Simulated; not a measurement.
**Geometry relaxation of Ti12SiH16N16 (part 1 of 3)**

System: Ti12SiH16N16 (slab, 45 atoms in the cell).
Method: DFT PBE+D3(BJ), scalar-relativistic, plane waves, PAW, no spin polarisation.

The structure derives from an entry of the Crystallography Open Database. The input holds or restrains some coordinates. Forces given for the steps count only the free coordinates. It belongs to a series of runs on one base structure; here: 1 SiH4 a cell, tilted, over a top H site.

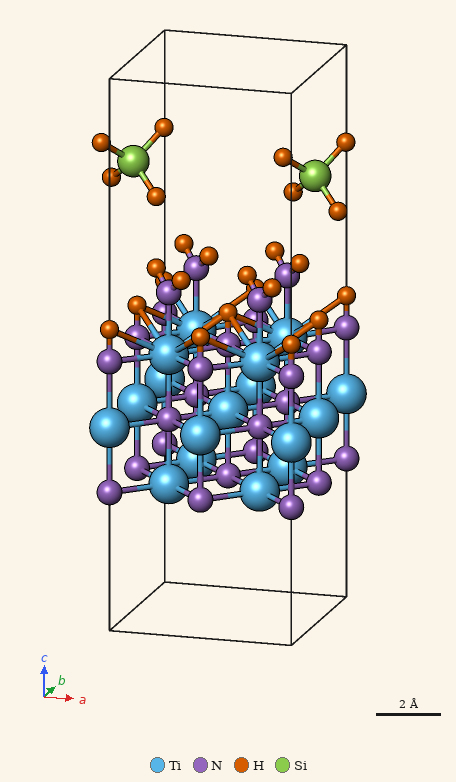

Fig. 1: The structure as given in the input (ball-and-stick view of the cell of the calculation, with the vacuum cut short, seen slightly off an axis). An atom can appear more than once, as a periodic image.

### Results in brief

| quantity | value |
| --- | --- |
| outcome | converged under the restraints of the input |
| electrons treated | 244 |
| free energy | −37075.3336 eV |
| work function, top face | 2.91 eV |
| work function, bottom face | 2.33 eV |
| Fermi energy | 2.958 eV |
| gap on the k-point mesh | none (metallic) |
| final volume | 949.28 Å³ |
| work function (upper face) | 2.91 eV |
| largest force (length of the vector) at the end, held atoms and coordinates included | 2.167 eV/Å |
| hardware | 8 threads of Intel Xeon (Sapphire Rapids), 64 GiB of memory available, shared host |
| wall time | 50 s (CPU time 6.3 min) |
| peak memory | 3.5 GiB |

Warnings of the run: the exchange-correlation potential is rough where the density is thin.

### The input
```yaml
crystal:
  lattice:
    - [5.9476498272, 0.0, 0.0]
    - [0.0, 5.9476498272, 0.0]
    - [0.0, 0.0, 26.8350449228]
  atoms:
    - { symbol: Ti, position: [0.25, 0.25, 0.2981176303] }
    - { symbol: Ti, position: [0.25, 0.75, 0.2981176303] }
    - { symbol: Ti, position: [0.75, 0.25, 0.2981176303] }
    - { symbol: Ti, position: [0.75, 0.75, 0.2981176303] }
    - { symbol: "N", position: [0.5, 0.5, 0.2981176303] }
    - { symbol: "N", position: [0.5, 0.0, 0.2981176303] }
    - { symbol: "N", position: [0.0, 0.5, 0.2981176303] }
    - { symbol: "N", position: [0.0, 0.0, 0.2981176303] }
    - { symbol: Ti, position: [0.5, 0.5, 0.3764782877] }
    - { symbol: Ti, position: [0.5, 0.0, 0.3764782877] }
    - { symbol: Ti, position: [0.0, 0.5, 0.3764782877] }
    - { symbol: Ti, position: [0.0, 0.0, 0.3764782877] }
    - { symbol: "N", position: [0.75, 0.75, 0.3764782877] }
    - { symbol: "N", position: [0.75, 0.25, 0.3764782877] }
    - { symbol: "N", position: [0.25, 0.75, 0.3764782877] }
    - { symbol: "N", position: [0.25, 0.25, 0.3764782877] }
    - { symbol: Ti, position: [0.75, 0.75, 0.4547874662] }
    - { symbol: Ti, position: [0.75, 0.25, 0.4547874662] }
    - { symbol: Ti, position: [0.25, 0.75, 0.4547874662] }
    - { symbol: Ti, position: [0.25, 0.25, 0.4547874662] }
    - { symbol: "N", position: [0.0, 0.0, 0.4565450298] }
    - { symbol: "N", position: [0.0, 0.5, 0.4565450298] }
    - { symbol: "N", position: [0.5, 0.0, 0.4565450298] }
    - { symbol: "N", position: [0.5, 0.5, 0.4565450298] }
    - { symbol: "N", position: [0.75, 0.75, 0.5299239901] }
    - { symbol: "N", position: [0.75, 0.25, 0.5299239901] }
    - { symbol: "N", position: [0.25, 0.75, 0.5299239901] }
    - { symbol: "N", position: [0.25, 0.25, 0.5299239901] }
    - { symbol: H, position: [0.6515719236, 0.8483149807, 0.5520361645] }
    - { symbol: H, position: [0.6515719236, 0.3483149807, 0.5520361645] }
    - { symbol: H, position: [0.1515719236, 0.8483149807, 0.5520361645] }
    - { symbol: H, position: [0.1515719236, 0.3483149807, 0.5520361645] }
    - { symbol: H, position: [0.8484280764, 0.6516850193, 0.5520361645] }
    - { symbol: H, position: [0.8484280764, 0.1516850193, 0.5520361645] }
    - { symbol: H, position: [0.3484280764, 0.6516850193, 0.5520361645] }
    - { symbol: H, position: [0.3484280764, 0.1516850193, 0.5520361645] }
    - { symbol: H, position: [0.0, 0.0, 0.4952320531] }
    - { symbol: H, position: [0.0, 0.5, 0.4952320531] }
    - { symbol: H, position: [0.5, 0.0, 0.4952320531] }
    - { symbol: H, position: [0.5, 0.5, 0.4952320531] }
    - { symbol: H, position: [0.1515719236, 0.3483149807, 0.6384902772] }
    - { symbol: Si, position: [-0.0096703056, 0.4650528612, 0.6715850607] }
    - { symbol: H, position: [0.1121164967, 0.6187742226, 0.7055294793] }
    - { symbol: H, position: [-0.1709453748, 0.5972916162, 0.6415049918] }
    - { symbol: H, position: [-0.1355983142, 0.298844307, 0.701676309] }
basis:
  ecutwfc: 420
kpoints:
  mp_grid: { grid: [3, 3, 1] }
hamiltonian:
  xc: pbe
  dispersion: d3bj
scf:
  occupations: { method: gaussian, width: 0.1 }
output:
  forces: true
  eigenvalues: true
  write_density: true
  write_potential: true
  elf: true
  volumetric_format: npy
relax:
  adjacent_minimum: "off"
  f_tol: 0.04
  max_steps: 100
  constraints: [{ sites: [0, 1, 2, 3, 4, 5, 6, 7, 8, 9, 10, 11, 12, 13, 14, 15] }]
efield:
  axis: 3
  dipole_correction: true
  ramp_width: 0.04
```

Launched with:
```bash
dft run input.yaml --threads 8 --pin off --max-ram 20480MiB --backend cpu --events-out ev --progress --plain --runs-dir out
```

### What the program printed
```
Engine: dft, x86_64-unknown-linux-gnu
Pseudopotentials: kind: paw
Pseudopotential: Ti, paw, valence charge 12, recommended cutoff 420 eV (normal), Ti.paw
Pseudopotential: N, paw, valence charge 5, recommended cutoff 420 eV (normal), N.paw
Pseudopotential: H, paw, valence charge 1, recommended cutoff 420 eV (normal), H.paw
Pseudopotential: Si, paw, valence charge 4, recommended cutoff 420 eV (normal), Si.paw
Functional definition: PBE
  parameter kappa = 0.804
  parameter beta = 0.06672455060314922
  exchange = pbe_x(kappa = kappa, mu = beta*pi^2/3)
  correlation = pbe_c(beta = beta)
Crystal: 45 atoms, lattice volume = 949.277 Å³
Basis set: ecut = 420 eV, 18457 PW (Γ), exchange–correlation on 80×80×360 points (8 copies of the dense FFT grid, shifted against one another)
Bands: 167, of which v1, the nominal top of the filled ones, is band 122 counted from 1 (121 counted from 0)
Symmetry: 1 space group operations
Space group: P1 (ITA 1), of the structure as read, at distance tolerance 9.8e-5 Å
k-points: 5 of 9 (time reversal used)
Non-local potential: Ti, projectors of the file, l = 0: 3, l = 1: 2, l = 2: 3, l = 3: 1
Non-local potential: N, projectors of the file, l = 0: 2, l = 1: 2, l = 2: 1
Non-local potential: H, projectors of the file, l = 0: 2, l = 1: 1
Non-local potential: Si, projectors of the file, l = 0: 2, l = 1: 2, l = 2: 2
PAW form: soft (Blöchl's): semilocal exchange-correlation on the pseudo side does not see the compensation charge
PAW one-centre angular grid: Ti, 590 points (default); XC on 64 Gauss nodes
PAW one-centre angular grid: N, 110 points (default); XC on 64 Gauss nodes
PAW one-centre angular grid: H, 110 points (default); XC on 64 Gauss nodes
PAW one-centre angular grid: Si, 110 points (default); XC on 64 Gauss nodes
Initial density: superposition of atomic densities (neutral atoms: chi_scale 0, normalization atom), corrected by the library's trained network
Initial wavefunctions: pseudopotential atomic-orbital guess
Functional: x = pbe(κ = 0.804, μ = 0.2195149727645171), c = pbe(β = 0.06672455060314922)
SCF iter   1: F=—  HF=-37075.475117 eV  |F-HF|=—  |Δ(HF+E_count)|=         —  Δρ=6.70e-3  dr2=1.69e0  ethr=1.77e-3  p=-0.189 e·Å  D=-3.60e-2 V/Å  ΔV_dip=0.97 eV  dr2_dipole=1.63e-1  V_vac-E_F(+/−)=3.68/2.72 eV  ⟨swp⟩=8.4  Hψ=4172  notcnv=0  defer=1
efield: sawtooth ramp at fractional position 0.9818 (placed from the atoms, in the widest stretch of the axis that holds none; the zero of the levels goes with the place), width 0.0400; the density the first Hamiltonian is built on has a dipole p = -0.189 e·Å; the dipole correction subtracts the counter field D = -3.60e-2 V/Å, which shifts the + side's vacuum level by +0.97 eV against the − side's; the planar-averaged density in the ramp window peaks in size at 7.0e-6 e/Å³
preconditioner: auto → LDOS  [insulator: Δε(μ)=0.108 eV  Ē_g=9.230 eV  σ=0.100 eV  W_gap=0.50  n_scr=158 (ndim 8)  ℏωp=14.7 eV  f_vac=0.583  D(μ)=11.55/eV (n_scr^D=48)  ε∞_Penn≈3.5  β→1.0]
SCF iter   2: F=—  HF=-37075.454378 eV  |F-HF|=—  |Δ(HF+E_count)|=   2.07e-2  Δρ=7.28e-3  dr2=9.30e-1  ethr=6.91e-4  p=-0.028 e·Å  D=-5.27e-3 V/Å  ΔV_dip=0.14 eV  dr2_dipole=1.24e-2  V_vac-E_F(+/−)=2.67/2.53 eV  ⟨swp⟩=2.2  Hψ=1362  notcnv=0  defer=158
SCF iter   3: F=—  HF=-37075.328824 eV  |F-HF|=—  |Δ(HF+E_count)|=   1.26e-1  Δρ=1.65e-3  dr2=3.19e-2  ethr=3.81e-4  p=-0.081 e·Å  D=-1.54e-2 V/Å  ΔV_dip=0.41 eV  dr2_dipole=1.56e-3  V_vac-E_F(+/−)=2.91/2.50 eV  ⟨swp⟩=2.0  Hψ=1367  notcnv=0  defer=53
SCF iter   4: F=—  HF=-37075.324474 eV  |F-HF|=—  |Δ(HF+E_count)|=   4.35e-3  Δρ=2.99e-4  dr2=2.34e-3  ethr=1.31e-5  p=-0.087 e·Å  D=-1.66e-2 V/Å  ΔV_dip=0.44 eV  dr2_dipole=2.08e-4  V_vac-E_F(+/−)=2.89/2.44 eV  ⟨swp⟩=2.0  Hψ=1018  notcnv=0  defer=53
SCF iter   5: F=—  HF=-37075.324447 eV  |F-HF|=—  |Δ(HF+E_count)|=   2.73e-5  Δρ=1.39e-4  dr2=5.94e-4  ethr=9.58e-7  p=-0.099 e·Å  D=-1.89e-2 V/Å  ΔV_dip=0.51 eV  dr2_dipole=4.16e-5  V_vac-E_F(+/−)=2.90/2.40 eV  ⟨swp⟩=2.6  Hψ=1018  notcnv=0  defer=53
SCF iter   6: F=—  HF=-37075.324404 eV  |F-HF|=—  |Δ(HF+E_count)|=   4.22e-5  Δρ=4.55e-5  dr2=7.57e-5  ethr=2.43e-7  p=-0.105 e·Å  D=-2.01e-2 V/Å  ΔV_dip=0.54 eV  dr2_dipole=2.20e-5  V_vac-E_F(+/−)=2.90/2.36 eV  ⟨swp⟩=2.0  Hψ=1065  notcnv=0  defer=60
SCF iter   7: F=-37075.324389 eV  HF=-37075.324392 eV  |F-HF|=2.62e-6  |Δ(HF+E_count)|=   1.29e-5  Δρ=2.05e-5  dr2=8.78e-6  ethr=1.64e-8  p=-0.110 e·Å  D=-2.09e-2 V/Å  ΔV_dip=0.56 eV  dr2_dipole=6.54e-7  V_vac-E_F(+/−)=2.90/2.34 eV  ⟨swp⟩=27.2  Hψ=9514  notcnv=0
SCF 1 converged in 7 iterations: F = -37075.324389 eV  dr2 = 8.78e-6
  greatest PAW one-centre occupation: 0.999 electrons in one spin orbital (limit 2), on the Ti atom at site 19 (counted from 0), in its partial waves of l = 0
relax step   1: F+E_penalty+E_count = -37075.32438890 eV  Δ(F+E_penalty+E_count) = +0.000e0 eV  max|allowed force component| = 1.796e-1 eV/Å  Δτ_max = 0.0000 Å  (7 SCF iters, dr2 threshold 4.00e-5 eV, accepted)
Initial density: handed on by an earlier stage of this run
Initial wavefunctions: those handed on with the density
iter 1 solved again at ethr=4.69e-5 eV; its pass at ethr=3.10e-3 eV (dr2=1.14e-1 eV) is discarded
SCF iter   1: F=—  HF=-37075.354076 eV  |F-HF|=—  |Δ(HF+E_count)|=         —  Δρ=4.34e-3  dr2=1.14e-1  ethr=4.69e-5  p=-0.110 e·Å  D=-2.09e-2 V/Å  ΔV_dip=0.56 eV  dr2_dipole=3.70e-4  V_vac-E_F(+/−)=2.90/2.34 eV  ⟨swp⟩=2.0  Hψ=2573  notcnv=0  defer=85
efield: sawtooth ramp at fractional position 0.9818 (handed on by an earlier solve), width 0.0400; the density the first Hamiltonian is built on has a dipole p = -0.110 e·Å; the dipole correction subtracts the counter field D = -2.09e-2 V/Å, which shifts the + side's vacuum level by +0.56 eV against the − side's; the planar-averaged density in the ramp window peaks in size at 6.6e-6 e/Å³
preconditioner: auto → LDOS  [metal: Δε(μ)=0.091 eV  Ē_g=9.175 eV  σ=0.100 eV  W_gap=0.45  n_scr=158 (ndim 8)  ℏωp=14.7 eV  f_vac=0.584  D(μ)=11.14/eV (n_scr^D=48)  β→1.0]
SCF iter   2: F=—  HF=-37075.348189 eV  |F-HF|=—  |Δ(HF+E_count)|=   5.89e-3  Δρ=1.28e-3  dr2=3.98e-2  ethr=4.66e-5  p=-0.040 e·Å  D=-7.67e-3 V/Å  ΔV_dip=0.21 eV  dr2_dipole=1.92e-3  V_vac-E_F(+/−)=2.54/2.34 eV  ⟨swp⟩=3.0  Hψ=975  notcnv=0  defer=85
SCF iter   3: F=—  HF=-37075.334805 eV  |F-HF|=—  |Δ(HF+E_count)|=   1.34e-2  Δρ=5.11e-4  dr2=4.36e-3  ethr=1.63e-5  p=-0.127 e·Å  D=-2.42e-2 V/Å  ΔV_dip=0.65 eV  dr2_dipole=1.41e-4  V_vac-E_F(+/−)=2.99/2.34 eV  ⟨swp⟩=3.0  Hψ=1249  notcnv=0  defer=86
SCF iter   4: F=—  HF=-37075.333263 eV  |F-HF|=—  |Δ(HF+E_count)|=   1.54e-3  Δρ=8.10e-5  dr2=9.74e-5  ethr=1.79e-6  p=-0.113 e·Å  D=-2.15e-2 V/Å  ΔV_dip=0.58 eV  dr2_dipole=3.48e-6  V_vac-E_F(+/−)=2.91/2.34 eV  ⟨swp⟩=3.0  Hψ=1030  notcnv=0  defer=86
SCF iter   5: F=—  HF=-37075.333225 eV  |F-HF|=—  |Δ(HF+E_count)|=   3.82e-5  Δρ=2.80e-5  dr2=7.86e-6  ethr=3.99e-8  p=-0.110 e·Å  D=-2.10e-2 V/Å  ΔV_dip=0.56 eV  dr2_dipole=1.03e-8  V_vac-E_F(+/−)=2.90/2.33 eV  ⟨swp⟩=3.0  Hψ=1243  notcnv=0  defer=86
SCF iter   6: F=-37075.333224 eV  HF=-37075.333224 eV  |F-HF|=2.86e-8  |Δ(HF+E_count)|=   1.11e-6  Δρ=7.07e-6  dr2=3.33e-7  ethr=8.27e-10  p=-0.110 e·Å  D=-2.10e-2 V/Å  ΔV_dip=0.56 eV  dr2_dipole=6.74e-9  V_vac-E_F(+/−)=2.90/2.33 eV  ⟨swp⟩=23.0  Hψ=8585  notcnv=0
SCF 2 converged in 6 iterations: F = -37075.333224 eV  dr2 = 3.33e-7
relax step   2: F+E_penalty+E_count = -37075.33322368 eV  Δ(F+E_penalty+E_count) = -8.835e-3 eV  max|allowed force component| = 4.110e-2 eV/Å  Δτ_max = 0.1094 Å  (6 SCF iters, dr2 threshold 2.02e-6 eV, accepted)
SCF iter   1: F=—  HF=-37075.338478 eV  |F-HF|=—  |Δ(HF+E_count)|=         —  Δρ=2.29e-3  dr2=2.98e-2  ethr=1.34e-4  p=-0.110 e·Å  D=-2.10e-2 V/Å  ΔV_dip=0.56 eV  dr2_dipole=3.56e-5  V_vac-E_F(+/−)=2.90/2.33 eV  ⟨swp⟩=3.2  Hψ=1541  notcnv=0  defer=80
efield: sawtooth ramp at fractional position 0.9818 (handed on by an earlier solve), width 0.0400; the density the first Hamiltonian is built on has a dipole p = -0.110 e·Å; the dipole correction subtracts the counter field D = -2.10e-2 V/Å, which shifts the + side's vacuum level by +0.56 eV against the − side's; the planar-averaged density in the ramp window peaks in size at 7.0e-6 e/Å³
preconditioner: auto → LDOS  [metal: Δε(μ)=0.091 eV  Ē_g=9.174 eV  σ=0.100 eV  W_gap=0.45  n_scr=158 (ndim 8)  ℏωp=14.7 eV  f_vac=0.584  D(μ)=11.14/eV (n_scr^D=48)  β→1.0]
SCF iter   2: F=—  HF=-37075.336683 eV  |F-HF|=—  |Δ(HF+E_count)|=   1.79e-3  Δρ=6.05e-4  dr2=8.28e-3  ethr=1.22e-5  p=-0.081 e·Å  D=-1.55e-2 V/Å  ΔV_dip=0.42 eV  dr2_dipole=3.71e-4  V_vac-E_F(+/−)=2.75/2.33 eV  ⟨swp⟩=3.0  Hψ=1318  notcnv=0  defer=79
SCF iter   3: F=—  HF=-37075.334022 eV  |F-HF|=—  |Δ(HF+E_count)|=   2.66e-3  Δρ=2.53e-4  dr2=1.14e-3  ethr=3.39e-6  p=-0.121 e·Å  D=-2.31e-2 V/Å  ΔV_dip=0.62 eV  dr2_dipole=4.77e-5  V_vac-E_F(+/−)=2.95/2.33 eV  ⟨swp⟩=3.0  Hψ=1047  notcnv=0  defer=79
SCF iter   4: F=—  HF=-37075.333609 eV  |F-HF|=—  |Δ(HF+E_count)|=   4.13e-4  Δρ=4.51e-5  dr2=2.98e-5  ethr=4.69e-7  p=-0.113 e·Å  D=-2.16e-2 V/Å  ΔV_dip=0.58 eV  dr2_dipole=7.12e-7  V_vac-E_F(+/−)=2.91/2.33 eV  ⟨swp⟩=3.0  Hψ=1122  notcnv=0  defer=78
SCF iter   5: F=—  HF=-37075.333626 eV  |F-HF|=—  |Δ(HF+E_count)|=   1.69e-5  Δρ=1.48e-5  dr2=1.89e-6  ethr=1.22e-8  p=-0.112 e·Å  D=-2.14e-2 V/Å  ΔV_dip=0.57 eV  dr2_dipole=4.39e-9  V_vac-E_F(+/−)=2.91/2.33 eV  ⟨swp⟩=3.0  Hψ=1599  notcnv=0  defer=78
SCF iter   6: F=—  HF=-37075.333625 eV  |F-HF|=—  |Δ(HF+E_count)|=   7.25e-8  Δρ=5.05e-6  dr2=1.54e-7  ethr=7.73e-10  p=-0.112 e·Å  D=-2.14e-2 V/Å  ΔV_dip=0.57 eV  dr2_dipole=1.07e-11  V_vac-E_F(+/−)=2.91/2.33 eV  ⟨swp⟩=3.0  Hψ=1195  notcnv=0  defer=78
SCF iter   7: F=-37075.333626 eV  HF=-37075.333626 eV  |F-HF|=2.86e-9  |Δ(HF+E_count)|=   5.18e-8  Δρ=1.66e-6  dr2=1.56e-8  ethr=4.10e-11  p=-0.112 e·Å  D=-2.13e-2 V/Å  ΔV_dip=0.57 eV  dr2_dipole=1.04e-10  V_vac-E_F(+/−)=2.91/2.33 eV  ⟨swp⟩=20.6  Hψ=6840  notcnv=0
SCF 3 converged in 7 iterations: F = -37075.333626 eV  dr2 = 1.56e-8
relax step   3: F+E_penalty+E_count = -37075.33362554 eV  Δ(F+E_penalty+E_count) = -4.019e-4 eV  max|allowed force component| = 2.014e-2 eV/Å  Δτ_max = 0.0515 Å  (7 SCF iters, accepted)
```

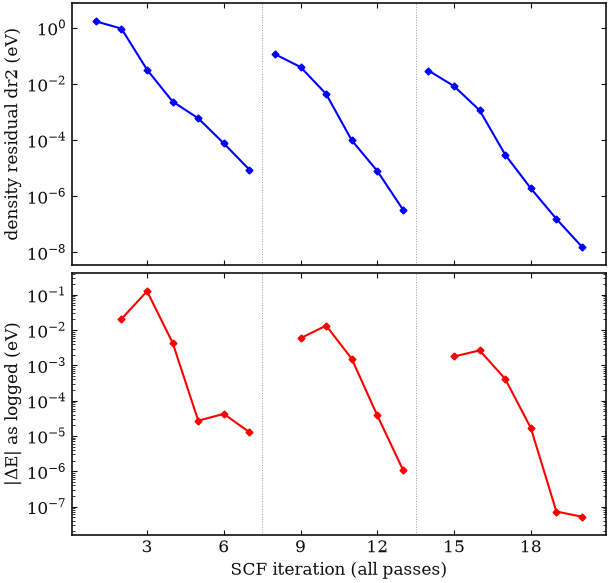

Fig. 2: Convergence of the self-consistent field: density residual dr2 and size of the energy change against the SCF iteration. The dotted lines part the SCF passes of the relaxation: geometry steps, rejected trials and re-solves on a re-selected basis. The passes take 7, 6 and 7 iterations.

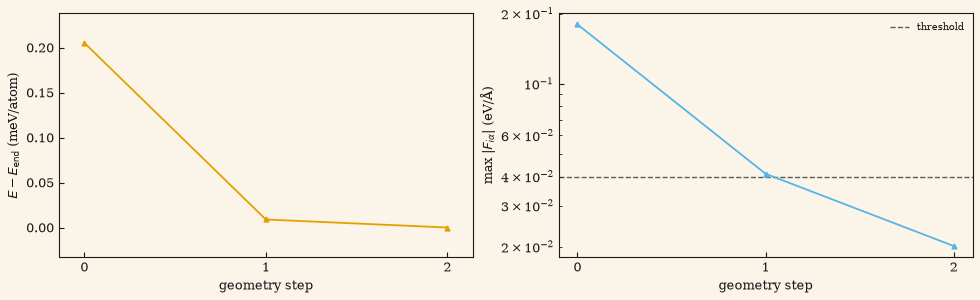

Fig. 3: Progress of the restrained relaxation, step by step (the first geometry is step 0 here and step 1 in the log).
